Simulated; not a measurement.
# ¹⁷O MAS NMR of TeO₂ at two fields

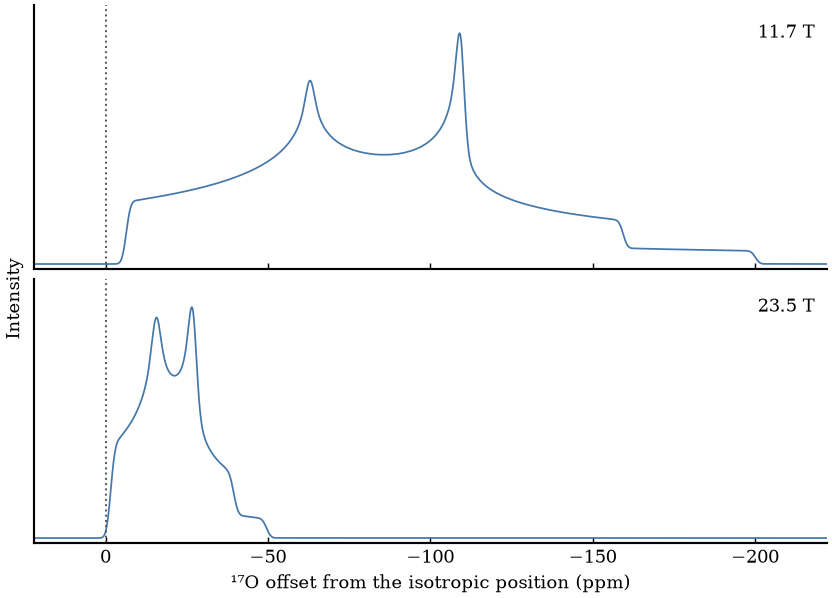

TeO₂, tetragonal, space group P4₁2₁2 (No. 92). The field gradients at the nuclei come from a PBEsol calculation by the program. ¹⁷O has spin 5/2. Drawn is its central transition under fast spinning, to second order in the quadrupolar coupling, with 2.5 ppm of broadening; dotted lines mark the isotropic shift.

```
site                neighbours  atoms in the computed cell  C_Q (MHz)     η
   O  two Te at 1.93 to 2.13 Å                           8       7.63  0.52
```

The steps and horns of the line aren't separate sites; they belong to crystallites turned differently against the field. The second-order effect pulls the line to the right of its isotropic position, the centre of gravity of O by 83.4 ppm at 11.7 T and by 20.7 ppm at 23.5 T. In ppm it falls with the square of the field, so the width shrinks by the same factor, 4.0.

Run time: 8.4 s on 4 threads of Arm Neoverse V1, shared host (SCF and fields at the nuclei, PBEsol, TeO2, 12 atoms, k-mesh 6×6×4, cutoff 420 eV).
